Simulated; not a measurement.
**AlH₃ (singlet): trial inputs and their diagnosis at distance Al1–H3 = 1.586 Å**

2 inputs are run for AlH₃ (singlet) as typed; the log has to tell whether the result can be used and what must change.

Program: an electronic-structure code, Gaussian basis. Level of theory: the settings change from run to run. These are calculated values, not measurements.

21 further runs of the same task are left out: 9 for a known fault of the program, 9 that didn't finish, 3 set aside as unsound or not needed.

## (1) The geometry

The geometry derives from a PBE0/def2-TZVP stationary point (not a proven minimum). One bond is set to the value named and the two fragments are kept rigid.

4 atoms, charge 0, spin multiplicity 1.

Atoms are counted from 1 here; the program's logs count them from 0.

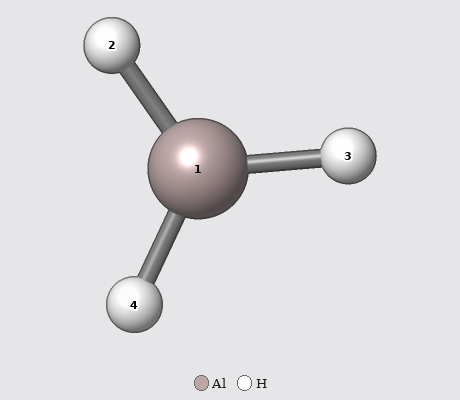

The structure; aluminium light grey, hydrogen white; atoms are numbered from 1 in the order of the file.

## (2) Try 1

Input file in.yaml:

```yaml
crystal:
  periodic: [false, false, false]
  atoms:
    - {symbol: Al, position_ang: [0.000000, 0.000000, 0.000000]}
    - {symbol: H, position_ang: [1.585776, 0.015051, -0.000083]}
    - {symbol: H, position_ang: [-0.805923, 1.365794, -0.002790]}
    - {symbol: H, position_ang: [-0.779853, -1.380845, 0.002873]}
basis:
  gaussian: {orbitals: STO-3G}
magnetization: {spin_polarized: false}
correlation: {method: ccsd_t, frozen_orbitals: {Al: 20}}
accuracy: high
output: {forces: true}
```

Run with:

```bash
$ dft run in.yaml --threads 1 --pin off --events-out ev --progress --plain --max-ram 2393MiB
```

What it wrote:

```text
Functional definition: HF
  name "HF"
  cite "Fock, Z. Phys. 61, 126 (1930) doi:10.1007/BF01340294"
  parent pbe
  exchange = exact_x
  correlation = 0
Error: "frozen_orbitals" has no count for H
```

It took 0.03 s on 1 thread of Arm Neoverse V2, shared host.

**Diagnosis.** The run was refused. The frozen-orbital counts are incomplete or too large. To mend it, leave frozen_orbitals out, or give each element a count that its core has.

## (3) Try 2

Input file in.yaml:

```yaml
crystal:
  periodic: [false, false, false]
  atoms:
    - {symbol: Al, position_ang: [0.000000, 0.000000, 0.000000]}
    - {symbol: H, position_ang: [1.585776, 0.015051, -0.000083]}
    - {symbol: H, position_ang: [-0.805923, 1.365794, -0.002790]}
    - {symbol: H, position_ang: [-0.779853, -1.380845, 0.002873]}
basis:
  gaussian: {orbitals: "6-31G*"}
magnetization: {spin_polarized: true, initial_magnetization: 0}
correlation: {method: ccsdt, electrons: all}
scf: {max_iter: 3}
output: {forces: true}
```

Same command.

What it wrote:

```text
Error: invalid value for `basis.gaussian`: such a run doesn't read scf.max_iter; remove what it names
```

Wall time 0.03 s (1 thread of Arm Neoverse V2, shared host).

What is wrong: The run was refused. The input holds a key that the program doesn't read here. Fix: remove it or spell it as the reference does.

## (4) How the runs ended

| try | level | ended | cause | time |
| --- | --- | --- | --- | --- |
| 1 | CCSD(T) on RHF/STO-3G | refused | the frozen-orbital counts are incomplete or too large | 0.03 s |
| 2 | CCSDT on UHF/6-31G* | refused | the input holds a key that the program doesn't read here | 0.03 s |

2 refused.
